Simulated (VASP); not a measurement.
# AlN: structure and properties in VASP, part 4 of 5

Aim: relax AlN with r2SCAN, compute its properties on that cell and hold them against experiment. Left out of this account: 1 further run (core levels: core levels are not valid at this level). The start is a cell from a database of measured crystal structures.

VASP 6.6.1, plane waves and PAW; the level of theory is named at each step.

So far, least gap on mesh and path (eV): step 4 (bands along the symmetry lines (r2SCAN)) 4.93. The relaxed cell has a = 3.106, c = 4.974 Å (conventional setting).

**7. Optical spectrum (r2SCAN)**

Level of this step: r2SCAN; plane waves and PAW (Al, N) (VASP).

LOPTICS sums transitions from filled to empty bands. The mesh is finer than in the run before. NBANDS is raised for it.

INCAR

```
SYSTEM = AlN
PREC = Accurate
ENCUT = 520
EDIFF = 1E-06
NELM = 100
ISMEAR = 0
SIGMA = 0.05
LREAL = .FALSE.
ALGO = Normal
METAGGA = R2SCAN
LASPH = .TRUE.
NBANDS = 40
LORBIT = 11
LWAVE = .FALSE.
LCHARG = .FALSE.
KPAR = 4
LOPTICS = .TRUE.
NEDOS = 1500
CSHIFT = 0.1
```

POSCAR

```
AlN
1.0
    3.1057024824      0.0000000000      0.0000000000
   -1.5528512412      2.6896172464      0.0000000000
    0.0000000000      0.0000000000      4.9738875170
Al N
2 2
Direct
    0.6666666667      0.3333333333      0.0000683508
    0.3333333333      0.6666666667      0.5000683508
    0.6666666667      0.3333333333      0.3819316492
    0.3333333333      0.6666666667      0.8819316492
```

KPOINTS

```
Automatic mesh
0
Gamma
11 11 6
0 0 0
```

Potentials, in the order of the species: Al and N (PBE family, release 64).

Run with:

```bash
mpirun -np 4 vasp_std
```

The log of the run:

```text
[... set-up lines as in an earlier step ...]
 entering main loop
       N       E                     dE             d eps       ncg     rms          rms(c)
DAV:   1     0.326185249918E+02    0.32619E+02   -0.60516E+03  5120   0.370E+02
DAV:   2    -0.446677586579E+02   -0.77286E+02   -0.72924E+02  6480   0.118E+02
DAV:   3    -0.471026380897E+02   -0.24349E+01   -0.24139E+01  6328   0.180E+01
DAV:   4    -0.471199507551E+02   -0.17313E-01   -0.17310E-01  6208   0.157E+00
DAV:   5    -0.471202022625E+02   -0.25151E-03   -0.25151E-03  6472   0.193E-01    0.126E+01
DAV:   6    -0.381451958415E+02    0.89750E+01   -0.91267E-01  5984   0.814E+00    0.482E+00
DAV:   7    -0.384228672243E+02   -0.27767E+00   -0.66308E-01  5728   0.312E+00    0.345E+00
DAV:   8    -0.384628706413E+02   -0.40003E-01   -0.50249E-02  5840   0.110E+00    0.154E+00
DAV:   9    -0.384561017208E+02    0.67689E-02   -0.36195E-03  6032   0.428E-01    0.308E-01
DAV:  10    -0.384563136173E+02   -0.21190E-03   -0.11426E-03  6512   0.129E-01    0.507E-02
DAV:  11    -0.384563521807E+02   -0.38563E-04   -0.88321E-06  6176   0.126E-02    0.222E-02
DAV:  12    -0.384563554492E+02   -0.32686E-05   -0.12901E-06  6120   0.486E-03    0.754E-03
DAV:  13    -0.384563520599E+02    0.33894E-05   -0.11521E-07  4136   0.215E-03    0.127E-03
DAV:  14    -0.384563531369E+02   -0.10770E-05   -0.24120E-08  3688   0.787E-04    0.623E-04
DAV:  15    -0.384563528210E+02    0.31595E-06   -0.15445E-09  3504   0.141E-04
   1 F= -.38456353E+02 E0= -.38456353E+02  d E =-.182525E-10
 optical routines
 imaginary and real dielectric function
 direction            1
 direction            2
 direction            3
```

It took 67 s on 4 MPI ranks of Intel Xeon Platinum 8259CL at 2.50GHz (Skylake/Cascade Lake), shared host; peak memory 0.98 GiB.

OUTCAR, selected parts (step 7):

```text
   k-points           NKPTS =     64   k-points in BZ     NKDIM =     64   number of bands    NBANDS=     40

   NELECT =      16.0000    total number of electrons

 E-fermi :   6.1302

 k-point     1 :       0.0000    0.0000    0.0000
  band No.  band energies     occupation
    ...
      4       5.0435      2.00000
      5       5.0435      2.00000
      6       5.7064      2.00000
      7       5.7064      2.00000
      8       5.9393      2.00000
      9      10.8687      0.00000
     10      13.4824      0.00000
     11      17.5691      0.00000
     12      17.9831      0.00000
     13      17.9831      0.00000
    ...

  Total       -0.0228375     -0.0228375     -0.0026125      0.0000000      0.0000000     -0.0000000
  in kB       -0.8806700     -0.8806700     -0.1007457      0.0000000      0.0000000     -0.0000000
  external PRESSURE =      -0.6206953 kB  Pullay stress =       0.0000000 kB

 POSITION                                       TOTAL-FORCE (eV/Angst)
 -----------------------------------------------------------------------------------
      1.55285      0.89654      0.00034         0.000000      0.000000      0.007303
     -0.00000      1.79308      2.48728        -0.000000     -0.000000      0.007303
      1.55285      0.89654      1.89969         0.000000      0.000000     -0.007303
     -0.00000      1.79308      4.38663         0.000000      0.000000     -0.007303
 -----------------------------------------------------------------------------------
    total drift:                               -0.000000     -0.000000     -0.018496

  FREE ENERGIE OF THE ION-ELECTRON SYSTEM (eV)
  ---------------------------------------------------
  free  energy   TOTEN  =       -38.4563528210 eV

  energy  without entropy=      -38.4563528209  energy(sigma->0) =      -38.45635282

 plasma frequency squared (from intraband transitions) (eV^2)
  --------------------------------------------------------------------------------------
       0.000       0.000      -0.000
       0.000       0.000       0.000
      -0.000       0.000       0.000

[... 8 parts as in an earlier step ...]

[... 8 further parts left out ...]
```

These are independent-particle spectra without excitons or local fields, and fine structure depends on the mesh and on CSHIFT.

Numbers from this step:

```
bands                          : 40
irreducible k-points           : 64
Fermi energy                   : 6.130 eV
pressure                       : -0.06207 GPa
gap on the k-mesh              : 4.929 eV
least direct gap on the k-mesh : 4.929 eV
```

The imaginary dielectric function has structure finer than the step of the table below, so its rows give means over 1 eV, whole bins alone (the curve runs from 0 to 25.0 eV). Peaks (eV: height): xx 7.7: 7.05, 8.7: 8.41, 9.5: 6.87, 11.7: 6.37, 12.4: 5.48; zz 6.9: 5.21, 7.4: 10.6, 10.6: 7.15, 11.5: 5.57, 12.5: 5.57, 14.2: 4.69.

Imaginary dielectric function against photon energy; means over each step:

```csv
photon energy (eV),xx,zz
1,0.00700,0.00806
2,0.0153,0.0179
3,0.0274,0.0326
4,0.0503,0.0642
5,0.200,0.405
6,0.916,1.08
7,2.91,5.21
8,6.50,7.77
9,6.93,4.32
10,4.58,4.65
11,4.41,5.42
12,5.19,4.40
13,4.96,5.00
14,4.16,3.94
15,2.89,2.37
16,1.83,1.90
17,1.28,1.31
18,0.895,0.874
19,0.562,0.592
20,0.457,0.420
21,0.359,0.415
22,0.327,0.374
23,0.260,0.350
24,0.265,0.318
```

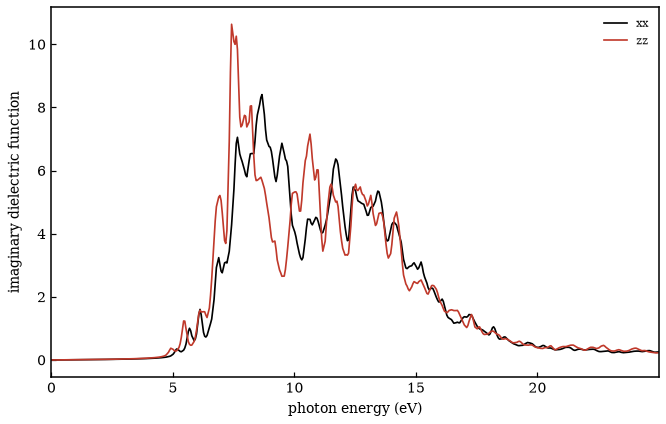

Imaginary dielectric function, plotted against photon energy.

Table of real dielectric function by photon energy:

```csv
photon energy (eV),xx,zz
0,4.10,4.27
1,4.14,4.31
2,4.25,4.43
3,4.45,4.68
4,4.82,5.12
5,5.59,5.91
6,6.74,7.61
7,7.36,7.39
8,5.70,2.98
9,2.16,0.784
10,0.472,3.24
11,1.67,-0.217
12,-0.184,0.107
13,-0.0568,-0.360
14,-0.865,-0.476
15,-1.57,-1.31
16,-1.65,-1.64
17,-0.988,-1.24
18,-0.874,-0.778
19,-0.704,-0.606
20,-0.373,-0.341
21,-0.0935,-0.0373
22,0.0180,0.0688
23,0.108,0.0539
24,0.290,0.227
```

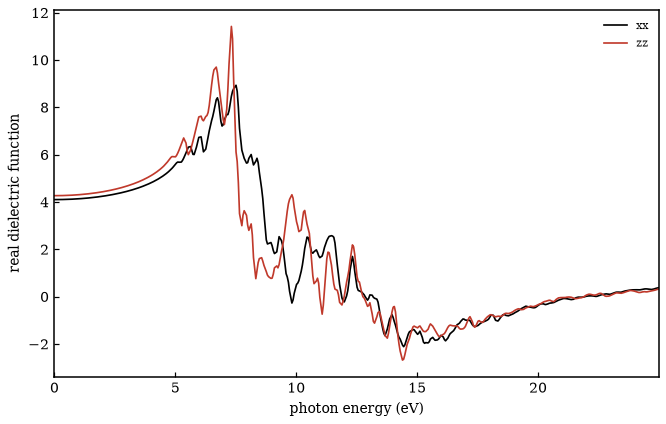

Real dielectric function against photon energy.

The mean of ε2 over directions passes 5 % of its top at 5.34 eV, against a least direct gap of 4.93 eV on this mesh, so the first direct transitions are weak, forbidden or few.

**8. Independent-particle dielectric function (r2SCAN)**

LOPTICS sums transitions from filled to empty bands. The mesh is finer than in the run before.

INCAR is that of step 7.

POSCAR is that of step 7.

KPOINTS

```
Automatic mesh
0
Gamma
12 12 7
0 0 0
```

Run with:

```bash
mpirun -np 4 vasp_std
```

The log of the run:

```text
[... set-up lines as in an earlier step ...]
 entering main loop
       N       E                     dE             d eps       ncg     rms          rms(c)
DAV:   1     0.332353929353E+02    0.33235E+02   -0.59988E+03  6080   0.370E+02
DAV:   2    -0.446064437681E+02   -0.77842E+02   -0.73411E+02  7760   0.118E+02
DAV:   3    -0.471023097874E+02   -0.24959E+01   -0.24727E+01  7480   0.182E+01
DAV:   4    -0.471199398737E+02   -0.17630E-01   -0.17627E-01  7304   0.158E+00
DAV:   5    -0.471201952066E+02   -0.25533E-03   -0.25533E-03  7656   0.195E-01    0.126E+01
DAV:   6    -0.381452013694E+02    0.89750E+01   -0.91060E-01  7088   0.814E+00    0.482E+00
DAV:   7    -0.384228696535E+02   -0.27767E+00   -0.66262E-01  6728   0.312E+00    0.345E+00
DAV:   8    -0.384628598654E+02   -0.39990E-01   -0.50255E-02  7008   0.110E+00    0.154E+00
DAV:   9    -0.384561010206E+02    0.67588E-02   -0.36147E-03  7216   0.428E-01    0.309E-01
DAV:  10    -0.384563123734E+02   -0.21135E-03   -0.11422E-03  7744   0.129E-01    0.507E-02
DAV:  11    -0.384563510654E+02   -0.38692E-04   -0.88623E-06  7432   0.126E-02    0.221E-02
DAV:  12    -0.384563544383E+02   -0.33729E-05   -0.12949E-06  7256   0.487E-03    0.755E-03
DAV:  13    -0.384563510440E+02    0.33943E-05   -0.11472E-07  4968   0.215E-03    0.126E-03
DAV:  14    -0.384563521206E+02   -0.10766E-05   -0.23973E-08  4568   0.783E-04    0.616E-04
DAV:  15    -0.384563518108E+02    0.30973E-06   -0.15305E-09  4280   0.141E-04
   1 F= -.38456352E+02 E0= -.38456352E+02  d E =-.133026E-10
 optical routines
 imaginary and real dielectric function
 direction            1
 direction            2
 direction            3
```

The job ended after 93 s (4 MPI ranks; peak memory 1.1 GiB; 5.9 min of CPU time).

Parts of OUTCAR (step 8):

```text
   k-points           NKPTS =     76   k-points in BZ     NKDIM =     76   number of bands    NBANDS=     40

   NELECT =      16.0000    total number of electrons

 E-fermi :   6.1301

 k-point     2 :       0.0833    0.0000    0.0000
  band No.  band energies     occupation
    ...
      4       4.6339      2.00000
      5       4.9242      2.00000
      6       5.3031      2.00000
      7       5.6940      2.00000
      8       5.9004      2.00000
      9      11.2831      0.00000
     10      13.8563      0.00000
     11      17.1433      0.00000
     12      17.3645      0.00000
     13      18.2561      0.00000
    ...

  Total       -0.0228025     -0.0228025     -0.0027434      0.0000000      0.0000000     -0.0000000
  in kB       -0.8793179     -0.8793179     -0.1057906      0.0000000      0.0000000     -0.0000000
  external PRESSURE =      -0.6214755 kB  Pullay stress =       0.0000000 kB

 POSITION                                       TOTAL-FORCE (eV/Angst)
 -----------------------------------------------------------------------------------
      1.55285      0.89654      0.00034        -0.000000      0.000000      0.007304
     -0.00000      1.79308      2.48728         0.000000     -0.000000      0.007304
      1.55285      0.89654      1.89969         0.000000      0.000000     -0.007304
     -0.00000      1.79308      4.38663         0.000000      0.000000     -0.007304
 -----------------------------------------------------------------------------------
    total drift:                               -0.000000     -0.000000     -0.018495

  FREE ENERGIE OF THE ION-ELECTRON SYSTEM (eV)
  ---------------------------------------------------
  free  energy   TOTEN  =       -38.4563518108 eV

  energy  without entropy=      -38.4563518108  energy(sigma->0) =      -38.45635181

 plasma frequency squared (from intraband transitions) (eV^2)
  --------------------------------------------------------------------------------------
       0.000       0.000      -0.000
       0.000       0.000       0.000
       0.000       0.000       0.000

[... 11 parts as in an earlier step ...]

[... 5 further parts left out ...]
```

This step gave:

| Property | Result |
| --- | --- |
| irreducible k-points | 76 |
| pressure | -0.06215 GPa |

The imaginary dielectric function has structure finer than the step of the table below, so its rows give means over 1 eV, whole bins alone (the curve runs from 0 to 25.0 eV). Peaks (eV: height): xx 8.8: 8.26, 9.3: 6.75, 11.8: 5.91, 12.7: 5.46; zz 7.4: 8.69, 9.6: 4.86, 10.5: 7.61, 12.8: 6.25.

The imaginary dielectric function by photon energy; means over each step:

```csv
photon energy (eV),xx,zz
1,0.00699,0.00805
2,0.0154,0.0179
3,0.0274,0.0326
4,0.0502,0.0636
5,0.208,0.391
6,0.897,1.14
7,3.07,5.35
8,6.35,7.63
9,7.02,4.24
10,4.60,4.71
11,4.36,5.41
12,5.10,4.23
13,4.98,5.09
14,4.09,3.84
15,2.90,2.54
16,1.89,1.89
17,1.21,1.26
18,0.972,0.945
19,0.559,0.535
20,0.432,0.463
21,0.378,0.396
22,0.311,0.391
23,0.284,0.348
24,0.241,0.290
```

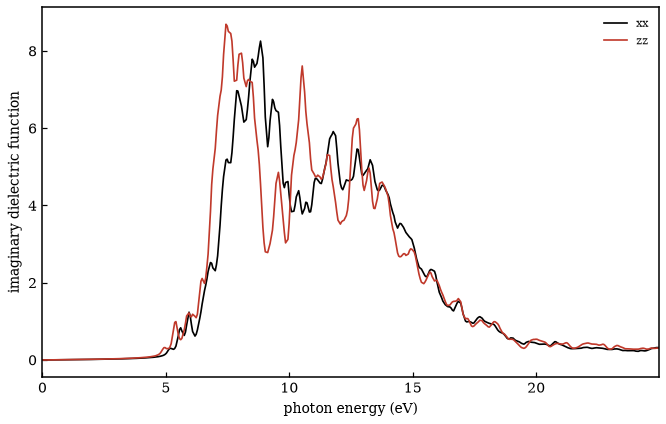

Imaginary dielectric function, plotted against photon energy.

Real dielectric function against photon energy:

```csv
photon energy (eV),xx,zz
0,4.10,4.27
2,4.24,4.43
4,4.82,5.12
6,6.04,7.03
8,5.63,3.62
10,0.719,4.21
12,0.0735,0.301
14,-1.41,-1.88
16,-1.92,-1.47
18,-0.927,-0.854
20,-0.365,-0.267
22,0.0285,0.0790
24,0.259,0.221
```

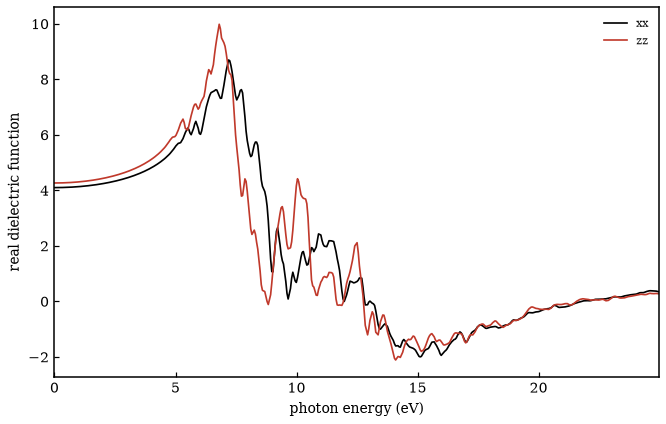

Real dielectric function, plotted against photon energy.

The mean of ε2 over directions passes 5 % of its top at 5.31 eV, against a least direct gap of 4.93 eV on this mesh, so the first direct transitions are weak, forbidden or few.

**9. A semilocal run for the hybrid's start**

A hybrid converges badly from random orbitals, so a cheap semilocal run writes a WAVECAR on the same mesh first.

INCAR

```
SYSTEM = AlN
PREC = Accurate
ENCUT = 520
EDIFF = 1E-05
NELM = 100
ISMEAR = 0
SIGMA = 0.05
LREAL = .FALSE.
ALGO = Normal
METAGGA = R2SCAN
LASPH = .TRUE.
NBANDS = 14
LORBIT = 11
LWAVE = .TRUE.
LCHARG = .FALSE.
KPAR = 4
```

POSCAR is that of step 8.

KPOINTS

```
Automatic mesh
0
Gamma
5 5 3
0 0 0
```

Run with:

```bash
mpirun -np 4 vasp_std
```

The log of the run:

```text
[... set-up lines as in an earlier step ...]
 entering main loop
       N       E                     dE             d eps       ncg     rms          rms(c)
DAV:   1     0.371963368286E+02    0.37196E+02   -0.77444E+03   280   0.107E+03
DAV:   2    -0.432575178842E+02   -0.80454E+02   -0.72902E+02   410   0.210E+02
DAV:   3    -0.470898941568E+02   -0.38324E+01   -0.38163E+01   352   0.488E+01
DAV:   4    -0.471182516257E+02   -0.28357E-01   -0.28353E-01   358   0.490E+00
DAV:   5    -0.471186377148E+02   -0.38609E-03   -0.38609E-03   346   0.577E-01    0.126E+01
DAV:   6    -0.381384645695E+02    0.89802E+01   -0.10066E+01   340   0.233E+01    0.520E+00
DAV:   7    -0.384075286799E+02   -0.26906E+00   -0.12711E+00   346   0.805E+00    0.337E+00
DAV:   8    -0.384584745553E+02   -0.50946E-01   -0.83615E-02   292   0.310E+00    0.853E-01
DAV:   9    -0.384493815979E+02    0.90930E-02   -0.24473E-02   382   0.128E+00    0.224E-01
DAV:  10    -0.384499921753E+02   -0.61058E-03   -0.39251E-03   322   0.404E-01    0.110E-01
DAV:  11    -0.384498763466E+02    0.11583E-03   -0.26404E-04   376   0.132E-01    0.261E-02
DAV:  12    -0.384498771908E+02   -0.84414E-06   -0.89725E-06   272   0.259E-02
   1 F= -.38449877E+02 E0= -.38449877E+02  d E =-.473160E-17
 writing wavefunctions
```

The job ended after 10 s (4 MPI ranks; peak memory 0.57 GiB).

From OUTCAR (step 9):

```text
   k-points           NKPTS =     10   k-points in BZ     NKDIM =     10   number of bands    NBANDS=     14

   NELECT =      16.0000    total number of electrons

 E-fermi :   6.2272

 k-point     1 :       0.0000    0.0000    0.0000
  band No.  band energies     occupation
    ...
      4       5.0480      2.00000
      5       5.0480      2.00000
      6       5.7113      2.00000
      7       5.7113      2.00000
      8       5.9444      2.00000
      9      10.8711      0.00000
     10      13.4838      0.00000
     11      17.5723      0.00000
     12      17.9834      0.00000
     13      17.9835      0.00000
    ...

  Total       -0.0459819     -0.0459819     -0.0406786      0.0000000      0.0000000      0.0000000
  in kB       -1.7731736     -1.7731736     -1.5686667      0.0000000      0.0000000      0.0000000
  external PRESSURE =      -1.7050046 kB  Pullay stress =       0.0000000 kB

 POSITION                                       TOTAL-FORCE (eV/Angst)
 -----------------------------------------------------------------------------------
      1.55285      0.89654      0.00034         0.000000      0.000000      0.004616
     -0.00000      1.79308      2.48728        -0.000000     -0.000000      0.004616
      1.55285      0.89654      1.89969        -0.000000     -0.000000     -0.004616
     -0.00000      1.79308      4.38663         0.000000     -0.000000     -0.004616
 -----------------------------------------------------------------------------------
    total drift:                               -0.000000     -0.000000     -0.018128

  FREE ENERGIE OF THE ION-ELECTRON SYSTEM (eV)
  ---------------------------------------------------
  free  energy   TOTEN  =       -38.4498771908 eV

  energy  without entropy=      -38.4498771908  energy(sigma->0) =      -38.44987719

[... 7 parts as in an earlier step ...]

[... 9 further parts left out ...]
```

A gap read on the k-mesh alone can miss the band edges.

Numbers from this step:

- SCF cycles: 12
- bands: 14
- irreducible k-points: 10
- free energy (TOTEN): -38.45 eV
- Fermi energy: 6.227 eV
- pressure: -0.1705 GPa
- gap on the k-mesh: 4.927 eV
- least direct gap on the k-mesh: 4.927 eV

[end of part 4 of 5]

[Lines on the potential files, build, host, timing and source positions are cut from VASP's logs without a mark.]

[Logs are printed without paths, hosts, clocks, repeated set-up lines and the standing remarks that a program may print on its own settings, such as how far it seeks lower states.]

[Hosts, paths, dates, database ids (printed as entryN), source tags and the programs' standing remarks are cut or masked in the printed files.]

[A measured line is paired with the nearest computed mode of its activity, which favours agreement.]

[In band tables of VASP the shares of atoms and orbitals are scaled to a sum of 1 inside the atoms' spheres.]
